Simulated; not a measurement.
**Magnetic state of La2Fe2Se2O3 from several starts**

A self-consistent run ends on one state, which hangs on the start. Several orders of La2Fe2Se2O3 are therefore started and their energies compared.

Method: PBE with U = 4.5 eV on Fe d; plane-wave spin-polarised DFT, collinear, PAW, self-consistent single point; PAW set soft_1.

**1. Set-up**

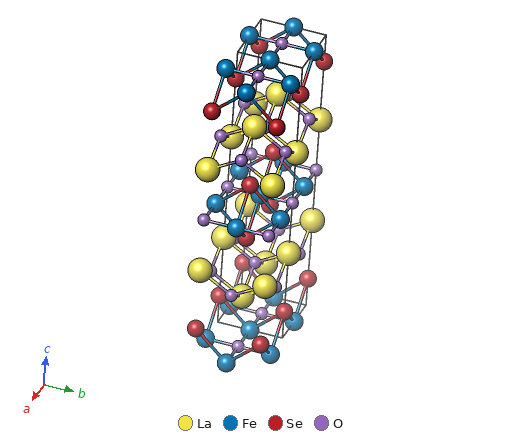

The starting structure, seen from a free direction (lanthanum yellow, iron blue, selenium red, oxygen purple). 2×1×1 cells are drawn. This picture shows the conventional cell, with its axes. Some periodic images of atoms are drawn too.

Structure file:

```cif
data_structure
_symmetry_space_group_name_H-M 'I4/mmm'
_symmetry_Int_Tables_number 139
_cell_length_a 4.1217
_cell_length_b 4.1217
_cell_length_c 18.9790
_cell_angle_alpha 90.000
_cell_angle_beta 90.000
_cell_angle_gamma 90.000
_cell_volume 322.42
loop_
_atom_site_label
_atom_site_type_symbol
_atom_site_symmetry_multiplicity
_atom_site_Wyckoff_symbol
_atom_site_fract_x
_atom_site_fract_y
_atom_site_fract_z
_atom_site_occupancy
La1 La 4 e 0.50000 0.50000 0.81367 1
Fe1 Fe 4 c 0.50000 0.00000 0.00000 1
Se1 Se 4 e 0.00000 0.00000 0.90215 1
O1 O 2 b 0.50000 0.50000 0.00000 1
O2 O 4 d 0.00000 0.50000 0.75000 1
```

**2. Run 1 (ferro ++)**

The first start has every moment pointing the same way.

File input.yaml:

```yaml
crystal:
  lattice:
    - [-2.0608245057, 2.0608395062, 9.4894935136]
    - [2.0608245057, -2.0608395062, 9.4894935136]
    - [2.0608245057, 2.0608395062, -9.4894935136]
  atoms:
    - { symbol: La, position: [0.3136675, 0.3136675, 0.0] }
    - { symbol: La, position: [0.6863325, 0.6863325, 0.0] }
    - { symbol: Fe, position: [0.0, 0.5, 0.5], spin: 4.0 }
    - { symbol: Fe, position: [0.5, 0.0, 0.5], spin: 4.0 }
    - { symbol: Se, position: [0.902149, 0.902149, 0.0] }
    - { symbol: Se, position: [0.097851, 0.097851, 0.0] }
    - { symbol: O, position: [0.5, 0.5, 0.0] }
    - { symbol: O, position: [0.250001, 0.750001, 0.5] }
    - { symbol: O, position: [0.749999, 0.249999, 0.5] }
magnetization:
  spin_polarized: true
kpoints:
  mp_grid: { grid: [8, 8, 8] }
hamiltonian:
  xc: pbe
  hubbard:
    sites: [{ species: Fe, l: d, u_eff: 4.5 }]
    projectors: ortho-atomic
  pseudopotentials: { kind: paw, paw: { folder: soft_1 } }
scf:
  occupations: { method: fermi_dirac, width: 0.05 }
checkpoint:
  write: ground.run
  compress: false
  write_wavefunctions: false
  write_every: 100000
```

Run with:

```
$ dft run input.yaml --threads 4 --pin off --max-ram 15360MiB --backend cpu --events-out ev --progress --plain --runs-dir out
```

Numbers of over 12 decimals in the logs are rounded to 6 here.

The program printed:

```text
Warning: 8 symmetry operations that the atoms keep within the bar at which the run's group was sought (crystal.symmetry.tolerance 1.0e-5, or twice it) were not taken beside the 8 unitary ones that the detection took (of a slab, those that keep its plane). If the more symmetric cell is meant, write the vectors of crystal.lattice to more decimals, or, with the positions in fractional coordinates, give it by lengths and [...]
basis.fft_grid_basis auto: the FFT boxes are laid along the combinations [[1, 0, 1], [0, 1, 1], [0, 0, 1]] of the cell's own vectors, 4.122, 4.122 and 9.927 Å long. The dense box has 30×30×72 points. Along the cell's own vectors, as sized, it would have 72×72×72, 5.76 times as many. Of the 8 symmetry operations that the crystal satisfies within crystal.symmetry.tolerance (time reversal apart; of a slab, those that ke [...]
Engine: dft, x86_64-unknown-linux-gnu
Pseudopotentials: kind: paw
Pseudopotential: La, paw, valence charge 11, recommended cutoff 420 eV (normal), soft_1/La.paw
Pseudopotential: Fe, paw, valence charge 16, recommended cutoff 420 eV (normal), soft_1/Fe.paw
Pseudopotential: Se, paw, valence charge 16, recommended cutoff 420 eV (normal), soft_1/Se.paw
Pseudopotential: O, paw, valence charge 6, recommended cutoff 420 eV (normal), soft_1/O.paw
Functional definition: PBE
  parameter kappa = 0.804
  parameter beta = 0.066725
  exchange = pbe_x(kappa = kappa, mu = beta*pi^2/3)
  correlation = pbe_c(beta = beta)
Crystal: 9 atoms, lattice volume = 161.209 Å³
Basis set: ecut = 420 eV, 3179 PW (Γ), FFT grids on a1+a3, a2+a3, a3
Bands: 68, of which v1, the nominal top of the filled ones, is band 52 counted from 1 (51 counted from 0)
Symmetry: 8 space group operations
k-points: 95 of 512
Non-local potential: La, projectors of the file, l = 0: 3, l = 1: 2, l = 2: 2, l = 3: 3
Non-local potential: Fe, projectors of the file, l = 0: 3, l = 1: 2, l = 2: 3, l = 3: 1
Non-local potential: Se, projectors of the file, l = 0: 2, l = 1: 2, l = 2: 3, l = 3: 1
Non-local potential: O, projectors of the file, l = 0: 2, l = 1: 2, l = 2: 1
PAW form: soft (Blöchl's): semilocal exchange-correlation on the pseudo side does not see the compensation charge
PAW one-centre angular grid: La, 590 points (default); XC on 64 Gauss nodes
PAW one-centre angular grid: Fe, 590 points (default); XC on 64 Gauss nodes
PAW one-centre angular grid: Se, 590 points (default); XC on 64 Gauss nodes
PAW one-centre angular grid: O, 110 points (default); XC on 64 Gauss nodes
Initial density: superposition of atomic densities (chi_scale 0.1, normalization cell, long waves kept (reshape's long-wave potential 0.26 eV rms))
Starting moments: Σ|m| = 8 μB on 2 of 9 sites
Initial wavefunctions: pseudopotential atomic-orbital guess
Functional: x = pbe(κ = 0.804, μ = 0.219515), c = pbe(β = 0.066725)
SCF iter   1: F=—  HF=-34108.781868 eV  |F-HF|=—  |Δ(HF+E_count)|=         —  Δρ=4.79e-2 (↑3.46e-2 ↓4.79e-2)  dr2=1.00e1  dr2_m=2.76e-1  M=8.000 μB ∫|m|=8.024 μB  β_m=0.30  ethr=3.10e-3  ⟨swp⟩=6.2  Hψ=42441  notcnv=0
preconditioner: auto → Kerker (q_TF=auto, 2.536 Å⁻¹)  [metal: Δε(μ)=0.026 eV  Ē_g=9.372 eV  σ=0.050 eV  W_gap=0.13  n_scr=50 (ndim 8)  ℏωp=23.4 eV  f_vac=0.000  D(μ)=3.61/eV (n_scr^D=22)]
spin=Collinear: Kerker preconditioning applied to the charge; magnetization (m = ρ↑ − ρ↓) channel mixes plain (no charge-response kernel on spin).
SCF iter   2: F=—  HF=-34107.815447 eV  |F-HF|=—  |Δ(HF+E_count)|=   9.66e-1  Δρ=2.29e-2 (↑1.53e-2 ↓2.29e-2)  dr2=1.96e0  dr2_m=1.76e-1  M=8.000 μB ∫|m|=8.057 μB  β_m=1.00  ethr=3.10e-3  ⟨swp⟩=3.0  Hψ=26025  notcnv=0  defer=2
SCF iter   3: F=—  HF=-34108.156977 eV  |F-HF|=—  |Δ(HF+E_count)|=   3.42e-1  Δρ=1.51e-2 (↑1.15e-2 ↓1.51e-2)  dr2=1.09e0  dr2_m=2.43e-2  M=8.000 μB ∫|m|=8.094 μB  β_m=1.00  ethr=1.88e-3  ⟨swp⟩=3.2  Hψ=20377  notcnv=0
SCF iter   4: F=—  HF=-34108.491501 eV  |F-HF|=—  |Δ(HF+E_count)|=   3.35e-1  Δρ=8.21e-3 (↑4.37e-3 ↓8.21e-3)  dr2=4.00e-1  dr2_m=1.90e-2  M=8.000 μB ∫|m|=8.103 μB  β_m=1.00  ethr=1.05e-3  ⟨swp⟩=4.2  Hψ=29166  notcnv=0  defer=723
SCF iter   5: F=—  HF=-34108.893022 eV  |F-HF|=—  |Δ(HF+E_count)|=   4.02e-1  Δρ=7.46e-3 (↑3.66e-3 ↓7.46e-3)  dr2=2.47e-1  dr2_m=1.65e-2  M=8.000 μB ∫|m|=8.088 μB  β_m=0.30  ethr=3.84e-4  ⟨swp⟩=3.3  Hψ=15932  notcnv=0  defer=1493
SCF iter   6: F=—  HF=-34109.261623 eV  |F-HF|=—  |Δ(HF+E_count)|=   3.69e-1  Δρ=7.11e-3 (↑7.11e-3 ↓4.25e-3)  dr2=8.63e-2  dr2_m=1.88e-2  M=8.000 μB ∫|m|=8.072 μB  β_m=0.30  ethr=2.38e-4  ⟨swp⟩=3.7  Hψ=25641  notcnv=0  defer=1612
SCF iter   7: F=—  HF=-34109.459820 eV  |F-HF|=—  |Δ(HF+E_count)|=   1.98e-1  Δρ=4.25e-3 (↑4.25e-3 ↓2.73e-3)  dr2=3.36e-2  dr2_m=1.38e-2  M=8.000 μB ∫|m|=8.062 μB  β_m=0.30  ethr=8.30e-5  ⟨swp⟩=2.6  Hψ=21831  notcnv=0  defer=1595
SCF iter   8: F=—  HF=-34109.579923 eV  |F-HF|=—  |Δ(HF+E_count)|=   1.20e-1  Δρ=3.63e-3 (↑3.63e-3 ↓2.05e-3)  dr2=1.77e-2  dr2_m=9.77e-3  M=8.000 μB ∫|m|=8.056 μB  β_m=0.30  ethr=3.23e-5  ⟨swp⟩=2.8  Hψ=16616  notcnv=0  defer=1595
Mixer restart at iter 8: flushing history
spin-set hold released at iteration 8 (site moments contracting): the magnetisation degrees of freedom join the quasi-Newton model from the next iteration; the mixer history was flushed
SCF iter   9: F=—  HF=-34109.647223 eV  |F-HF|=—  |Δ(HF+E_count)|=   6.73e-2  Δρ=2.59e-3 (↑2.59e-3 ↓1.87e-3)  dr2=1.37e-2  dr2_m=6.24e-3  M=8.000 μB ∫|m|=8.051 μB  β_m=0.65  ethr=1.70e-5  ⟨swp⟩=1.7  Hψ=14555  notcnv=0  defer=1599
[...]
SCF iter  39: F=—  HF=-34109.833269 eV  |F-HF|=—  |Δ(HF+E_count)|=         —  Δρ=5.60e-6 (↑5.26e-6 ↓5.60e-6)  dr2=1.77e-7  dr2_m=1.56e-8  M=0.000 μB ∫|m|=7.565 μB  β_m=0.76  ethr=2.04e-10  ⟨swp⟩=3.6  Hψ=33505  notcnv=0  defer=827
SCF iter  40: F=—  HF=-34109.833269 eV  |F-HF|=—  |Δ(HF+E_count)|=   6.03e-8  Δρ=4.44e-6 (↑4.42e-6 ↓4.44e-6)  dr2=1.31e-7  dr2_m=9.42e-9  M=-0.000 μB ∫|m|=7.565 μB  β_m=0.88  ethr=1.71e-10  ⟨swp⟩=2.0  Hψ=23959  notcnv=0  defer=823
iter 41 met the thresholds in force, and the SCF goes on: an eigenvalue changes by 0.88 meV, over its tolerance of 0.50 meV (output.eigenvalues, Limitations)
SCF iter  41: F=-34109.833269 eV  HF=-34109.833269 eV  |F-HF|=4.26e-8  |Δ(HF+E_count)|=   4.04e-8  Δρ=3.70e-6 (↑3.59e-6 ↓3.70e-6)  dr2=7.39e-8  dr2_m=5.41e-9  M=-0.000 μB ∫|m|=7.565 μB  β_m=0.94  ethr=9.62e-11  ⟨swp⟩=1.2  Hψ=34287  notcnv=0
SCF iter  42: F=-34109.833269 eV  HF=-34109.833269 eV  |F-HF|=2.11e-9  |Δ(HF+E_count)|=   4.23e-8  Δρ=6.26e-7 (↑6.26e-7 ↓6.07e-7)  dr2=4.03e-9  dr2_m=1.01e-10  M=-0.000 μB ∫|m|=7.565 μB  ethr=7.10e-11  ⟨swp⟩=1.1  Hψ=34629  notcnv=0
SCF 1 converged in 42 iterations: F = -34109.833269 eV  dr2 = 4.03e-9
  greatest PAW one-centre occupation: 1.002 electrons in one spin orbital (limit 2), on the Fe atom at site 2 (counted from 0), in its partial waves of l = 1
Symmetry: 4 space group operations
k-points: 150 of 512
Initial density: read from a saved state, or passed on in memory by an earlier SCF of this step, an earlier step, the calling program or the single point that the run made first
Starting moments: Σ|m| = 8 μB on 2 of 9 sites; this step starts from the density that it was given
Initial wavefunctions: those read from a saved state, or passed on in memory by an earlier step or the calling program
iter 1 solved again at ethr=3.86e-12 eV; its pass at ethr=9.62e-7 eV (dr2=4.01e-9 eV) is discarded
SCF iter   1: F=—  HF=-34109.833269 eV  |F-HF|=—  |Δ(HF+E_count)|=         —  Δρ=6.29e-7 (↑6.29e-7 ↓6.09e-7)  dr2=4.01e-9  dr2_m=1.01e-10  M=-0.000 μB ∫|m|=7.565 μB  ethr=3.86e-12  ⟨swp⟩=1.0  Hψ=122259  notcnv=0
preconditioner: auto → Resta (q_TF=auto, 2.536 Å⁻¹)  ε∞=5.8  [insulator: Δε(μ)=2.456 eV  Ē_g=10.729 eV  σ=0.050 eV  W_gap=1.00  n_scr=50 (ndim 8)  ℏωp=23.4 eV  f_vac=0.000  D(μ)=0.00/eV (n_scr^D=0)  ε∞_Penn≈5.8]
spin=Collinear: Resta preconditioning applied to the charge; magnetization (m = ρ↑ − ρ↓) channel mixes plain (no charge-response kernel on spin).
SCF iter   2: F=—  HF=-34109.830500 eV  |F-HF|=—  |Δ(HF+E_count)|=   2.77e-3  Δρ=4.21e-4 (↑4.19e-4 ↓4.21e-4)  dr2=4.43e-4  dr2_m=8.22e-6  M=-0.000 μB ∫|m|=7.565 μB  ethr=9.62e-7  ⟨swp⟩=2.0  Hψ=83754  notcnv=0
SCF iter   3: F=—  HF=-34109.832913 eV  |F-HF|=—  |Δ(HF+E_count)|=   2.41e-3  Δρ=7.90e-5 (↑7.80e-5 ↓7.90e-5)  dr2=3.38e-5  dr2_m=6.39e-6  M=0.000 μB ∫|m|=7.565 μB  ethr=9.26e-7  ⟨swp⟩=1.0  Hψ=58986  notcnv=0
SCF iter   4: F=—  HF=-34109.833269 eV  |F-HF|=—  |Δ(HF+E_count)|=   3.57e-4  Δρ=4.64e-6 (↑4.62e-6 ↓4.64e-6)  dr2=7.70e-7  dr2_m=5.84e-9  M=0.000 μB ∫|m|=7.565 μB  ethr=5.82e-8  ⟨swp⟩=1.0  Hψ=42393  notcnv=0
an SCF along what the orbitals of the run's state read of its open shells (or to have them read: on a GPU, or by another smearing), with 4 of the crystal's symmetry operations given up (150 k-points in place of 95), reached no lower state that the run goes on to. This is no proof of a minimum
WARN: the starting moments were not kept: 1 of 2 ended reversed and 1 kept their direction, counting a site from 0.1 μB. The largest reversed, site 3 (counted from 0, in the order of the report's site_moments_mub), started with +4.0 μB and closes at -3.3e0 μB in its sphere. The net magnetisation is 1.4e-14 μB in size, at most 0.1 of the 8 μB that the starting moments add up to as vectors. The SCF closed on another ma [...]
SCF converged after 42 iterations
an eigenvalue changed by more than its tolerance at an iteration that met the thresholds in force, so the SCF went on 1 time: the last check found none over its tolerance
Magnetization: -0.0000 μB (52.0000 up, 52.0000 down)
Absolute magnetization: 7.5691 μB (∫|ρ↑−ρ↓|, with the PAW one-centre terms)
Spin contamination: 3.9720 ħ² per cell (⟨S²⟩ above its minimum at these occupations)
Per-site moments (μB) at R_I (Å): [(3.3950893489631207e-8, 0.985439), (3.39508931019146e-8, 0.985439), (3.318038, 0.850096), (-3.318027, 0.850090), (-2.3766513655707437e-7, 1.144334), (-2.3766513737047048e-7, 1.144334), (3.586400476115573e-7, 0.850090), (8.992130031764182e-8, 0.985439), (8.992130023034926e-8, 0.985439)]
Free energy (F): -34109.833269 eV
Harris-Foulkes:  -34109.833269 eV  (|F-HF|=2.11e-9)
Internal energy: -34109.833269 eV  (E = F + TS)
E sigma→0 (E₀):  -34109.833269 eV
Fermi energy:    11.434333 eV
--- Per-component energies (eV) ---
  E_band       = -1423.632840
  E_kinetic    = 1743.865476
  E_local      = -14533.340472  (includes V_loc(G=0)·N_el)
  E_nonlocal   = 218.074093
  E_hartree    = 6753.377237
  E_xc         = -888.660026
  E_vxc        = -1024.349182  (∫ρ·V_xc dr)
  E_hubbard    = 1.711026  (on-site DFT+U / exact-exchange correction)
  E_vhub       = -25.016771  (the Hubbard potential's part of the band-sum identity)
  E_paw        = -18351.647424  (= ΣΔE_a)
  E_vpaw       = -1309.620599  (= ΣTr[D̂ρ^β])
  E_aug_tail   = -0.000577  (compensation charges beyond the density's cutoff)
  E_ewald      = -9053.212602
  E_smearing   = -0.000000  (= −TS)
  E_closure    = 0.000000  (closes the sum)
  Σ components = -34109.833269   (vs F -34109.833269, Δ=0.00e0)
Occupation matrices written to <dir>
```

Run time: 4 min. Hardware: 4 threads of Intel Xeon Platinum 8488C (Sapphire Rapids), shared host; peak memory 7.7 GiB.

Site moment by atom:

| atom | site moment (μB) |
| --- | --- |
| La1 | 0.00 |
| La2 | 0.00 |
| Fe3 | 3.32 |
| Fe4 | -3.32 |
| Se5 | 0.00 |
| Se6 | 0.00 |
| O7 | 0.00 |
| O8 | 0.00 |
| O9 | 0.00 |

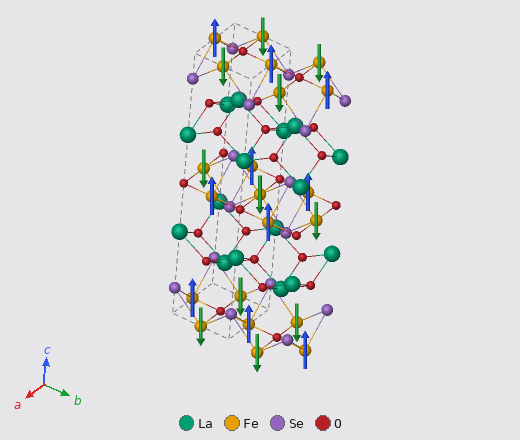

Site moment as arrows, the longest 3.32 μB. Up and down stand for the sign. Arrows give size and sign along the axis of quantisation, drawn up and down the page. The two directions have two colours. 1×2×1 conventional cells are drawn. Some periodic images of atoms are drawn too.

The run ends antiferromagnetic, with moments up to 3.32 μB; some typed moments turned over.

**3. Run 2 (antiferro +−)**

Now an order with opposed moments, at the same cutoff and smearing.

To compare like with like, the orbital state of the lowest run so far is carried over.

input.yaml, as its differences from that of step 2:

```diff
@@ -9,3 +9,3 @@
     - { symbol: Fe, position: [0.0, 0.5, 0.5], spin: 4.0 }
-    - { symbol: Fe, position: [0.5, 0.0, 0.5], spin: 4.0 }
+    - { symbol: Fe, position: [0.5, 0.0, 0.5], spin: -4.0 }
     - { symbol: Se, position: [0.902149, 0.902149, 0.0] }
@@ -22,3 +22,34 @@
   hubbard:
-    sites: [{ species: Fe, l: d, u_eff: 4.5 }]
+    occupation_matrices:
+      a2_more:
+        matrix:
+          - [0.9926, 0.0, 0.0, -0.0018, 0.0]
+          - [0.0, 0.9956, 0.0, 0.0, 0.0]
+          - [0.0, 0.0, 0.998, 0.0, 0.0]
+          - [-0.0018, 0.0, 0.0, 0.9861, 0.0]
+          - [0.0, 0.0, 0.0, 0.0, 0.9941]
+      a2_less:
+        matrix:
+          - [0.786, 0.0, 0.0, -0.3469, 0.0]
+          - [0.0, 0.103, 0.0, 0.0, 0.0]
+          - [0.0, 0.0, 0.0477, 0.0, 0.0]
+          - [-0.3469, 0.0, 0.0, 0.3614, 0.0]
+          - [0.0, 0.0, 0.0, 0.0, 0.0545]
+      a3_more:
+        matrix:
+          - [0.9926, 0.0, 0.0, 0.0018, 0.0]
+          - [0.0, 0.998, 0.0, 0.0, 0.0]
+          - [0.0, 0.0, 0.9956, 0.0, 0.0]
+          - [0.0018, 0.0, 0.0, 0.9861, 0.0]
+          - [0.0, 0.0, 0.0, 0.0, 0.9941]
+      a3_less:
+        matrix:
+          - [0.786, 0.0, 0.0, 0.3469, 0.0]
+          - [0.0, 0.0477, 0.0, 0.0, 0.0]
+          - [0.0, 0.0, 0.103, 0.0, 0.0]
+          - [0.3469, 0.0, 0.0, 0.3614, 0.0]
+          - [0.0, 0.0, 0.0, 0.0, 0.0545]
+    sites:
+      - { site: 2, l: d, u_eff: 4.5, starting_ns: [{ spin: up, occupation_matrix: a2_more }, { spin: down, occupation_matrix: a2_less }] }
+      - { site: 3, l: d, u_eff: 4.5, starting_ns: [{ spin: up, occupation_matrix: a3_less }, { spin: down, occupation_matrix: a3_more }] }
     projectors: ortho-atomic
@@ -27,2 +58,3 @@
   occupations: { method: fermi_dirac, width: 0.05 }
+  lower_state_search: "off"
 checkpoint:
```

The program printed:

```text
[...]
Crystal: 9 atoms, lattice volume = 161.209 Å³
Basis set: ecut = 420 eV, 3179 PW (Γ), FFT grids on a1+a3, a2+a3, a3
Bands: 68, of which v1, the nominal top of the filled ones, is band 52 counted from 1 (51 counted from 0)
[... 1 set-up line as in the run before ...]
[...]
k-points: 95 of 512
[...]
Starting moments: Σ|m| = 8 μB on 2 of 9 sites
[...]
SCF iter   1: F=—  HF=-34110.741631 eV  |F-HF|=—  |Δ(HF+E_count)|=         —  Δρ=5.20e-2 (↑5.20e-2 ↓5.20e-2)  dr2=1.17e1  dr2_m=9.42e-1  M=-0.000 μB ∫|m|=7.083 μB  β_m=0.30  ethr=3.10e-3  ⟨swp⟩=6.3  Hψ=44446  notcnv=0
[...]
SCF iter  13: F=-34109.833269 eV  HF=-34109.833269 eV  |F-HF|=8.48e-8  |Δ(HF+E_count)|=   6.11e-7  Δρ=4.97e-6 (↑4.97e-6 ↓4.95e-6)  dr2=9.13e-8  dr2_m=6.39e-9  M=-0.000 μB ∫|m|=7.565 μB  ethr=9.62e-11  ⟨swp⟩=12.0  Hψ=65579  notcnv=0
SCF 1 converged in 13 iterations: F = -34109.833269 eV  dr2 = 9.13e-8
[...]
SCF converged after 13 iterations
Magnetization: -0.0000 μB (52.0000 up, 52.0000 down)
Absolute magnetization: 7.5692 μB (∫|ρ↑−ρ↓|, with the PAW one-centre terms)
[...]
Per-site moments (μB) at R_I (Å): [(1.8415778500588067e-8, 0.985439), (1.8415778075613698e-8, 0.985439), (3.318039, 0.850096), (-3.318027, 0.850090), (-6.522317936284089e-7, 1.144334), (-6.522317938979624e-7, 1.144334), (-1.5683104477629693e-6, 0.850090), (-2.8322792604679766e-8, 0.985439), (-2.8322792567077336e-8, 0.985439)]
Free energy (F): -34109.833269 eV
[...]
Internal energy: -34109.833269 eV  (E = F + TS)
E sigma→0 (E₀):  -34109.833269 eV
Fermi energy:    11.434508 eV
[...]
--- Specified on-site occupations, and those of the state reported ---
  electrons in the specified blocks: 12.6380 specified, 12.6394 found
  site 2 (l=d) ↑: largest change of an orbital's occupation 0.0007; electrons 4.9664 specified, 4.9672 found; spectral distance 0.0007
  site 3 (l=d) ↓: largest change of an orbital's occupation 0.0007; electrons 4.9664 specified, 4.9672 found; spectral distance 0.0007
[...]
Occupation matrices written to <dir>
```

Wall time 31 s (4 threads); peak memory 2 GiB; 2 min of CPU time.

Site moment by atom:

| atom | site moment (μB) |
| --- | --- |
| La1 | 0.00 |
| La2 | 0.00 |
| Fe3 | 3.32 |
| Fe4 | -3.32 |
| Se5 | 0.00 |
| Se6 | 0.00 |
| O7 | 0.00 |
| O8 | 0.00 |
| O9 | 0.00 |

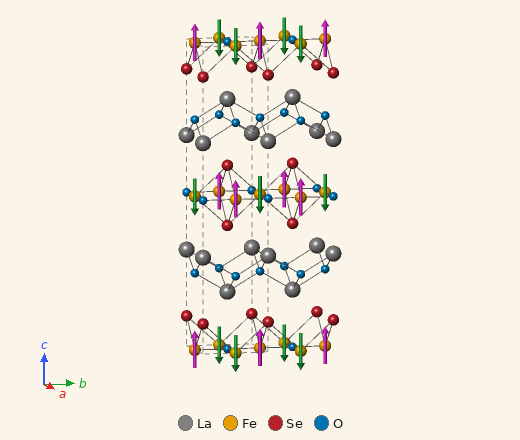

Site moment as arrows, the longest 3.32 μB. Up and down stand for the sign. Arrows give size and sign along the axis of quantisation, drawn up and down the page. The two directions have two colours. 1×2×1 conventional cells are drawn. Some periodic images of atoms are drawn too.

The run ends antiferromagnetic, with moments up to 3.32 μB.

**4. The states side by side**

Lowest of the starts tried; no proof of the ground state; «order kept» is no where a typed moment turned over or fell under 0.15 μB. Ranking, by row:

| typed order | final state | order kept | energy over the lowest (meV an atom) | energy (meV a magnetic atom) | largest moment (μB) | net moment (μB a cell) | atoms |
| --- | --- | --- | --- | --- | --- | --- | --- |
| ferro ++ | antiferromagnetic | no | 0 | 0 | 3.318 | 0 | 9 |
| antiferro +- | antiferromagnetic | yes | 0 | 0 | 3.318 | 0 | 9 |

**5. Summary of results**

- lowest state found: antiferromagnetic (typed ferro ++)
- largest site moment in that state: 3.32 μB
- net moment a cell in that state: 0 μB

Of the runs that finished, the antiferromagnetic state from the start «ferro ++» lies lowest, with moments up to 3.32 μB. 1 of 2 starts lost or turned typed moments, so their energies belong to the state reached, not the one typed.

To bear in mind: Only 1 distinct end states were reached, which is no proof of the ground state: further patterns and wavevectors are not in the ranking. The cell is a computed entry of a database, at its computed volume; whether it is the phase that this substance takes at low temperature was not checked, so the results belong to this structure alone.

[Logs and program files are shortened in this print: banners, set-up blocks, solver, clock and traceback lines can be left out without a mark of their own.]

[Logs are printed without paths, hosts, clocks, repeated set-up lines and the standing remarks that a program may print on its own settings, such as how far it seeks lower states.]

[Hosts, paths, dates, database ids (printed as entryN), source tags and the programs' standing remarks are cut or masked in the printed files.]

[Where a cell is said to come from a database of computed structures, the database is the Materials Project.]
